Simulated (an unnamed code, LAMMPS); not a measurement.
# Glassy B2O3 (100 atoms): a short ab initio trajectory

Aim: follow glassy B2O3 (100 atoms) for a short time with forces from DFT, then look at structure and electrons in the last frame.

Method: Kohn-Sham DFT, PBE, PAW (set soft_2), plane waves, in the unnamed code.

**Experiments to compare with.** In-situ synchrotron X-ray diffraction of B2O3 glass under compression gave the average B-O distance from the total correlation function, which stays virtually unchanged from ambient pressure up to 5 GPa (“Nature of Structural Transformations in the B2O3 Glass under High   Pressure”, 2008, arxiv:0805.1828): nearest B–O distance 1.35 Å.

## 1. Starting point

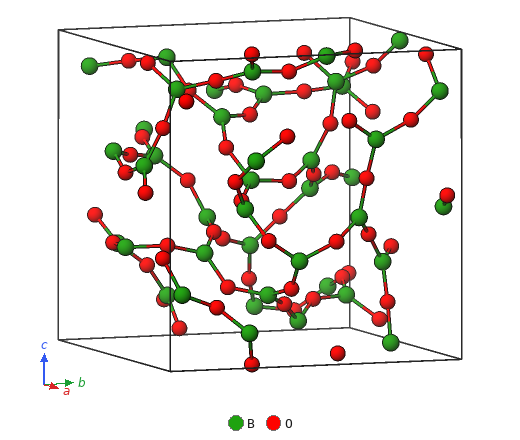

The starting structure, seen slightly off an axis (boron green, oxygen red). Bonds to atoms that aren't drawn are left out. Some periodic images of atoms are drawn too.

The cell holds 100 atoms: 40 B and 60 O. Cell: a = 10.421 Å, b = 10.421 Å, c = 10.421 Å, α = 90.0°, β = 90.0°, γ = 90.0°. 100 atoms (40 B, 60 O) placed at random at 1.93 g/cm³, melted at 3000 K for 20 ps at fixed volume with the Buckingham and Coulomb pair potential of Guillot and Sator (Geochim. Cosmochim. Acta 71, 1249 (2007)) with the boron terms of Wang et al. (J. Non-Cryst. Solids 498, 294 (2018)). Quenched from 3000 K to 300 K at 100 K/ps and fixed volume, held 10 ps at zero pressure.

Before any run, some limits are plain. The quench rate of 100 K/ps far exceeds what a furnace or splat quench reaches, so expect more defects and frozen-in strain than in a real sample. The starting topology of bonds comes from the classical model. The Brillouin zone is sampled at Γ only, in a cell whose shortest periodic width is 10 Å.

## 2. How the cell was made

A classical potential supplies the starting structure, since it reaches far longer times than DFT.

This step: classical MD, Buckingham and Coulomb pair potential of Guillot and Sator (Geochim. Cosmochim. Acta 71, 1249 (2007)) with the boron terms of Wang et al. (J. Non-Cryst. Solids 498, 294 (2018)) (LAMMPS 22 Jul 2025 - Update 4).

in.lmp reads:

```
# melt-quench of B40O60
units metal
atom_style charge
boundary p p p
region box block 0 10.6132 0 10.6132 0 10.6132
create_box 2 box
mass 1 10.8100   # B
mass 2 15.9990   # O
create_atoms 1 random 40 655784 NULL overlap 1.5 maxtry 2000
create_atoms 2 random 60 655791 NULL overlap 1.5 maxtry 2000
pair_style buck/coul/long 9.0
pair_coeff * * 0.0 1.0 0.0
pair_coeff 1 2 206941.81 0.124 35.0018   # B-O
pair_coeff 2 2 9022.79 0.265 85.0921   # O-O
pair_coeff 1 1 484.40 0.35 0.0   # B-B
set type 1 charge 1.4175
set type 2 charge -0.945
kspace_style pppm 1.0e-4
neigh_modify delay 0 every 1 check yes
thermo_style custom step time temp pe press density
thermo_modify norm yes
timestep 0.001
thermo 100
min_style cg
minimize 1e-4 1e-4 200 2000
reset_timestep 0
velocity all create 3000 655785 mom yes dist gaussian
fix lim all nve/limit 0.05
fix lan all langevin 3000 3000 0.1 655786 zero yes
thermo 500
run 1000 post no
unfix lim
unfix lan
thermo 3333
fix md all nvt temp 3000 3000 0.1
run 20000 post no
unfix md
thermo 2700
fix md all nvt temp 3000 300 0.1
run 27000 post no
unfix md
thermo 3333
fix md all npt temp 300 300 0.1 iso 0 0 1
run 10000 post no
unfix md
write_dump all custom glass.dump id type xs ys zs modify sort id
```

On the command line:

```bash
$ lmp -in in.lmp -log none -nocite
```

Numbers of over 12 decimals in the logs are rounded to 6 here.

Output:

```text
LAMMPS (22 Jul 2025 - Update 4)
Created orthogonal box = (0 0 0) to (10.6132 10.6132 10.6132)
Created 40 atoms
Created 60 atoms
PPPM initialization ...
  G vector (1/distance) = 0.32803024
  grid = 9 9 9
  estimated relative force accuracy = 5.9885268e-05
   Step          Time           Temp          PotEng         Press         Density
         0   0              0              1.756931       1274995.3      1.9339949
       100   0.1            0             -11.625117     -19130.78       1.9339949
       108   0.108          0             -11.6449       -30434.764      1.9339949
Minimization stats:
  Stopping criterion = energy tolerance
  Energy initial, next-to-last, final =
      1.75693097325772  -11.6439425679032  -11.6448999671012
  Force two-norm initial, final = 408.78102 3.61958
  Iterations, force evaluations = 108 175
   Step          Time           Temp          PotEng         Press         Density
         0   0              3000          -11.6449        3865.7902      1.9339949
       500   0.5            3157.3845     -11.362425     -7135.0516      1.9339949
      1000   1              2882.1777     -11.454011      29138.138      1.9339949
   Step          Time           Temp          PotEng         Press         Density
      1000   1              2882.1777     -11.454011      29138.138      1.9339949
      3333   3.333          3305.4286     -11.49167       20879.286      1.9339949
      6666   6.666          3071.5824     -11.415394     -4566.4989      1.9339949
      9999   9.999          2989.4124     -11.511619     -36523.267      1.9339949
     13332   13.332         2981.2433     -11.491904      21981.839      1.9339949
     16665   16.665         3399.5498     -11.501681      53515.015      1.9339949
[... 2 lines left out ...]
   Step          Time           Temp          PotEng         Press         Density
[... 12 lines left out ...]
   Step          Time           Temp          PotEng         Press         Density
[... 1 line left out ...]
     49995   49.995         299.5402      -11.870286     -16801.287      2.0067136
     53328   53.328         314.38105     -11.865554      16288.071      2.0123755
     56661   56.661         306.7395      -11.866041      944.43081      2.0504738
     58000   58             302.06327     -11.871949      233.69234      2.042935
```

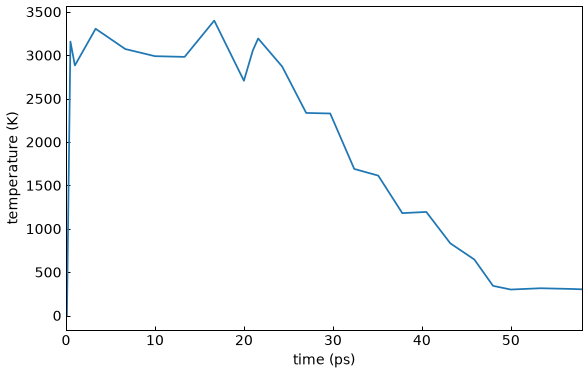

Temperature against time.

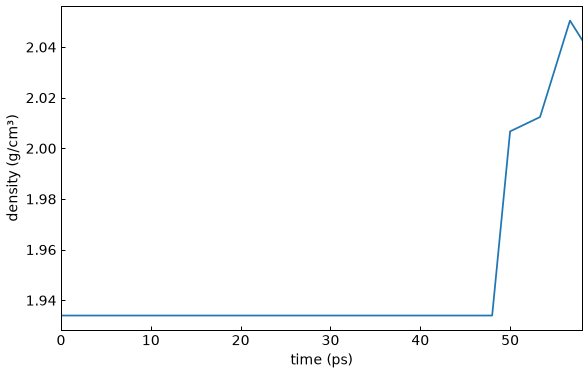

Density against time.

## 3. Single point at the start

A single point comes first, to see the forces before anything moves.

input.yaml reads:

```yaml
crystal:
  lattice:
    - [10.42109, 0.0, 0.0]
    - [0.0, 10.42109, 0.0]
    - [0.0, 0.0, 10.42109]
  atoms:
    - { symbol: B, position: [0.59662, 0.43243, 0.55905] }
    - { symbol: B, position: [0.42715, 0.39756, 0.74684] }
    - { symbol: B, position: [0.28226, 0.86615, 0.81363] }
    - { symbol: B, position: [0.27658, 0.59829, 0.79653] }
    - { symbol: B, position: [0.00058, 0.29422, 0.6669] }
    - { symbol: B, position: [0.3582, 0.8508, 0.1483] }
    - { symbol: B, position: [0.66294, 0.46516, 0.19362] }
    - { symbol: B, position: [0.82404, 0.32488, 0.49269] }
    - { symbol: B, position: [0.5105, 0.67154, 0.60443] }
    - { symbol: B, position: [0.93174, 0.06698, 0.23694] }
    - { symbol: B, position: [0.06455, 0.64865, 0.08961] }
    - { symbol: B, position: [0.55201, 0.74107, 0.86017] }
    - { symbol: B, position: [0.87694, 0.49078, 0.32399] }
    - { symbol: B, position: [0.24716, 0.23486, 0.61033] }
    - { symbol: B, position: [0.02658, 0.52601, 0.78725] }
    - { symbol: B, position: [0.77784, 0.84252, 0.0372] }
    - { symbol: B, position: [0.97196, 0.28265, 0.10933] }
    - { symbol: B, position: [0.48473, 0.63696, 0.08589] }
    - { symbol: B, position: [0.87266, 0.98686, 0.48054] }
    - { symbol: B, position: [0.84376, 0.70809, 0.45312] }
    - { symbol: B, position: [0.52188, 0.97143, 0.98012] }
    - { symbol: B, position: [0.12585, 0.05847, 0.89334] }
    - { symbol: B, position: [0.34008, 0.37997, 0.41579] }
    - { symbol: B, position: [0.2794, 0.75642, 0.48779] }
    - { symbol: B, position: [0.66079, 0.04064, 0.62684] }
    - { symbol: B, position: [0.41244, 0.03045, 0.6495] }
    - { symbol: B, position: [0.51415, 0.03252, 0.35011] }
    - { symbol: B, position: [0.26343, 0.1007, 0.33511] }
    - { symbol: B, position: [0.22317, 0.28781, 0.155] }
    - { symbol: B, position: [0.90673, 0.74248, 0.70997] }
    - { symbol: B, position: [0.79676, 0.35998, 0.93219] }
    - { symbol: B, position: [0.30118, 0.25661, 0.93199] }
    - { symbol: B, position: [0.69227, 0.84737, 0.28948] }
    - { symbol: B, position: [0.89587, 0.96568, 0.85598] }
    - { symbol: B, position: [0.6385, 0.16083, 0.86663] }
    - { symbol: B, position: [0.21108, 0.57697, 0.3039] }
    - { symbol: B, position: [0.56912, 0.28332, 0.32642] }
    - { symbol: B, position: [0.10789, 0.88349, 0.14907] }
    - { symbol: B, position: [0.83723, 0.5993, 0.97726] }
    - { symbol: B, position: [0.12085, 0.96282, 0.49852] }
    - { symbol: O, position: [0.13907, 0.60097, 0.1879] }
    - { symbol: O, position: [0.31158, 0.29562, 0.05743] }
    - { symbol: O, position: [0.89512, 0.37824, 0.39552] }
    - { symbol: O, position: [0.31854, 0.12434, 0.62446] }
    - { symbol: O, position: [0.78149, 0.49149, 0.92567] }
    - { symbol: O, position: [0.98795, 0.40645, 0.74055] }
    - { symbol: O, position: [0.56677, 0.86401, 0.90817] }
    - { symbol: O, position: [0.38176, 0.04097, 0.35119] }
    - { symbol: O, position: [0.9046, 0.60757, 0.38523] }
    - { symbol: O, position: [0.86766, 0.72471, 0.5813] }
    - { symbol: O, position: [0.57128, 0.55635, 0.15156] }
    - { symbol: O, position: [0.28504, 0.7347, 0.80178] }
    - { symbol: O, position: [0.06678, 0.78373, 0.07197] }
    - { symbol: O, position: [0.26522, 0.46164, 0.33577] }
    - { symbol: O, position: [0.12224, 0.24113, 0.65737] }
    - { symbol: O, position: [0.43248, 0.93617, 0.07446] }
    - { symbol: O, position: [0.55055, 0.09524, 0.94537] }
    - { symbol: O, position: [0.6301, 0.33955, 0.22056] }
    - { symbol: O, position: [0.67502, 0.09986, 0.74789] }
    - { symbol: O, position: [0.57657, 0.15272, 0.35675] }
    - { symbol: O, position: [0.78725, 0.49736, 0.22536] }
    - { symbol: O, position: [0.50548, 0.65, 0.9515] }
    - { symbol: O, position: [0.90335, 0.31728, 0.00052] }
    - { symbol: O, position: [0.58011, 0.91986, 0.32525] }
    - { symbol: O, position: [0.55718, 0.71995, 0.72624] }
    - { symbol: O, position: [0.52262, 0.37536, 0.65869] }
    - { symbol: O, position: [0.20686, 0.86039, 0.52806] }
    - { symbol: O, position: [0.6972, 0.36042, 0.50555] }
    - { symbol: O, position: [0.16514, 0.06217, 0.41784] }
    - { symbol: O, position: [0.89787, 0.86564, 0.76759] }
    - { symbol: O, position: [0.82006, 0.94709, 0.96751] }
    - { symbol: O, position: [0.99225, 0.05785, 0.86759] }
    - { symbol: O, position: [0.89483, 0.26365, 0.59012] }
    - { symbol: O, position: [0.87363, 0.02295, 0.35059] }
    - { symbol: O, position: [0.0235, 0.98693, 0.1791] }
    - { symbol: O, position: [0.24992, 0.20833, 0.25845] }
    - { symbol: O, position: [0.53355, 0.02528, 0.59302] }
    - { symbol: O, position: [0.39886, 0.72134, 0.14466] }
    [... 16 atom lines left out ...]
    - { symbol: O, position: [0.36523, 0.51739, 0.74369] }
    - { symbol: O, position: [0.15602, 0.54958, 0.8161] }
    - { symbol: O, position: [0.46478, 0.35479, 0.38186] }
    - { symbol: O, position: [0.73203, 0.84889, 0.16397] }
    - { symbol: O, position: [0.40055, 0.7227, 0.54704] }
    - { symbol: O, position: [0.9623, 0.5893, 0.03142] }
kpoints:
  mp_grid: { grid: [1, 1, 1] }
hamiltonian:
  xc: pbe
scf:
  occupations: { method: fixed }
output:
  forces: true
```

On the command line:

```bash
$ dft run input.yaml --threads 4 --pin off --max-ram 8192MiB --backend cpu --events-out ev --progress --plain --runs-dir out
```

Output:

```text
Engine: dft, aarch64-unknown-linux-gnu
Pseudopotentials: kind: paw
Pseudopotential: B, paw, valence charge 3, recommended cutoff 420 eV (normal), B.paw
Pseudopotential: O, paw, valence charge 6, recommended cutoff 420 eV (normal), O.paw
[... 5 lines on functional and potentials left out ...]
Crystal: 100 atoms, lattice volume = 1131.721 Å³
Basis set: ecut = 420 eV, 22119 PW (Γ), exchange–correlation on 144×144×144 points (8 copies of the dense FFT grid, shifted against one another)
Bands: 340, of which v1, the nominal top of the filled ones, is band 240 counted from 1 (239 counted from 0)
Symmetry: 1 space group operations
Space group: P1 (ITA 1), of the structure as read, at distance tolerance 1.0e-4 Å
k-points: 1
[... 5 lines on functional and potentials left out ...]
Initial density: superposition of atomic densities (neutral atoms: chi_scale 0, normalization atom), corrected by the library's trained network
Initial wavefunctions: pseudopotential atomic-orbital guess
Functional: x = pbe(κ = 0.804, μ = 0.219515), c = pbe(β = 0.066725)
SCF iter   1: F=—  HF=-40353.122316 eV  |F-HF|=—  |Δ(HF+E_count)|=         —  Δρ=4.17e-3  dr2=1.56e-1  ethr=1.77e-3  ⟨swp⟩=5.0  Hψ=1083  notcnv=0  defer=96
preconditioner: auto → Resta (q_TF=auto, 2.365 Å⁻¹)  ε∞=3.1  [insulator: Δε(μ)=4.636 eV  Ē_g=16.795 eV  n_scr=250 (ndim 8)  ℏωp=24.2 eV  f_vac=0.163  ε∞_Penn≈3.1]
SCF iter   2: F=—  HF=-40353.128231 eV  |F-HF|=—  |Δ(HF+E_count)|=   5.92e-3  Δρ=1.96e-3  dr2=2.48e-2  ethr=3.25e-5  ⟨swp⟩=3.0  Hψ=514  notcnv=0  defer=98
SCF iter   3: F=—  HF=-40353.137558 eV  |F-HF|=—  |Δ(HF+E_count)|=   9.33e-3  Δρ=7.47e-4  dr2=5.84e-3  ethr=5.16e-6  ⟨swp⟩=3.0  Hψ=428  notcnv=0  defer=70
automatic band count: iteration 3 solves 312 bands in place of 340: the levels show a gap, and the empty bands left out lie too high to hold charge; the band table lists the bands solved (type scf.n_extra_bands for more)
SCF iter   4: F=—  HF=-40353.138669 eV  |F-HF|=—  |Δ(HF+E_count)|=   1.11e-3  Δρ=1.83e-4  dr2=3.59e-4  ethr=1.22e-6  ⟨swp⟩=2.0  Hψ=418  notcnv=0  defer=70
SCF iter   5: F=—  HF=-40353.138780 eV  |F-HF|=—  |Δ(HF+E_count)|=   1.11e-4  Δρ=8.43e-5  dr2=6.04e-5  ethr=7.48e-8  ⟨swp⟩=2.0  Hψ=470  notcnv=0  defer=70
SCF iter   6: F=—  HF=-40353.140467 eV  |F-HF|=—  |Δ(HF+E_count)|=   1.69e-3  Δρ=2.57e-5  dr2=6.15e-6  ethr=1.26e-8  ⟨swp⟩=2.0  Hψ=494  notcnv=0  defer=70
SCF iter   7: F=—  HF=-40353.140471 eV  |F-HF|=—  |Δ(HF+E_count)|=   4.19e-6  Δρ=1.09e-5  dr2=1.10e-6  ethr=1.28e-9  ⟨swp⟩=2.0  Hψ=469  notcnv=0  defer=70
SCF iter   8: F=—  HF=-40353.140472 eV  |F-HF|=—  |Δ(HF+E_count)|=   2.38e-7  Δρ=3.40e-6  dr2=1.10e-7  ethr=2.29e-10  ⟨swp⟩=2.0  Hψ=483  notcnv=0  defer=70
SCF iter   9: F=-40353.140472 eV  HF=-40353.140472 eV  |F-HF|=7.22e-9  |Δ(HF+E_count)|=   8.67e-8  Δρ=9.23e-7  dr2=1.02e-8  ethr=2.08e-11  ⟨swp⟩=3.0  Hψ=796  notcnv=0
SCF 1 converged in 9 iterations: F = -40353.140472 eV  dr2 = 1.02e-8
  greatest PAW one-centre occupation: 0.861 electrons in one spin orbital (limit 2), on the O atom at site 41 (counted from 0), in its partial waves of l = 0
SCF converged after 9 iterations
Free energy (F): -40353.140472 eV
Harris-Foulkes:  -40353.140472 eV  (|F-HF|=7.22e-9)
Internal energy: -40353.140472 eV  (E = F + TS)
E sigma→0 (E₀):  -40353.140472 eV
Fermi energy:    1.680715 eV
--- Per-component energies (eV) ---
  E_band       = -2940.622303
  E_kinetic    = 12418.886158
  E_local      = -33073.746578  (includes V_loc(G=0)·N_el)
  E_nonlocal   = 3346.308465
  E_hartree    = 11865.871960
  E_xc         = -5619.340079
  E_vxc        = -7050.085737  (∫ρ·V_xc dr)
  E_paw        = -12683.333906  (= ΣΔE_a)
  E_vpaw       = -2313.884894  (= ΣTr[D̂ρ^β])
  E_aug_tail   = 0.153825  (compensation charges beyond the density's cutoff)
  E_ewald      = -16607.940316
  E_smearing   = -0.000000  (= −TS)
  E_closure    = 0.000000  (closes the sum)
  Σ components = -40353.140472   (vs F -40353.140472, Δ=0.00e0)
--- Forces (eV/Å), atoms counted from 1 ---
  atom   1  B     -0.42144565     1.66300843     2.08537963
  atom   2  B     -1.46276104     0.78632804     0.09104441
  atom   3  B     -0.64801984     1.91082276    -1.41585844
  atom   4  B     -1.41309170     1.30909875    -0.78971516
  atom   5  B      0.92967536     1.73695973    -1.04655912
  atom   6  B     -0.14286539    -0.67569794    -2.46297633
  atom   7  B     -1.06762866     0.51858173     0.61953103
  atom   8  B      1.58683328     1.44624795     1.27493972
  atom   9  B     -0.46112598    -0.29996827     1.54155960
  atom  10  B      1.29197113     0.50483042     0.53366320
  atom  11  B     -1.23225951     1.91633267     1.36727761
  atom  12  B     -1.80716947    -0.12535465     0.04802629
  atom  13  B     -2.76389066     0.98139374     2.05531758
  atom  14  B     -0.43249215    -0.67016887    -0.98459594
[...]
atom  99  O     -0.58668410     0.37515087    -0.59926251
  atom 100  O      0.35313060    -1.16053409     0.00612140
  max |Σ_I F_I| component: 1.76e-5 eV/Å
```

Run time: 6.8 s. Hardware: 4 threads of Arm Neoverse V2, shared host; peak memory 1.2 GiB.

Read from the output:

```
free energy            : -40353.1405 eV
free energy per atom   : -403.5314 eV/atom
SCF cycles             : 9
r.m.s. force component : 0.901 eV/Å
longest force          : 3.581 eV/Å
Fermi energy           : 1.681 eV
```

The r.m.s. force component of 0.90 eV/Å sets the starting point.

Length of the force by element:

```csv
element,coordination,atoms,mean length of the force (eV/Å),spread,least,most
B,all,40,1.97,0.678,0.418,3.58
O,all,60,0.992,0.430,0.173,2.09
```

[end of part 1 of 3]

[Logs are printed without paths, hosts, clocks, repeated set-up lines and the standing remarks that a program may print on its own settings, such as how far it seeks lower states.]

[Hosts, paths, dates, database ids (printed as entryN), source tags and the programs' standing remarks are cut or masked in the printed files.]
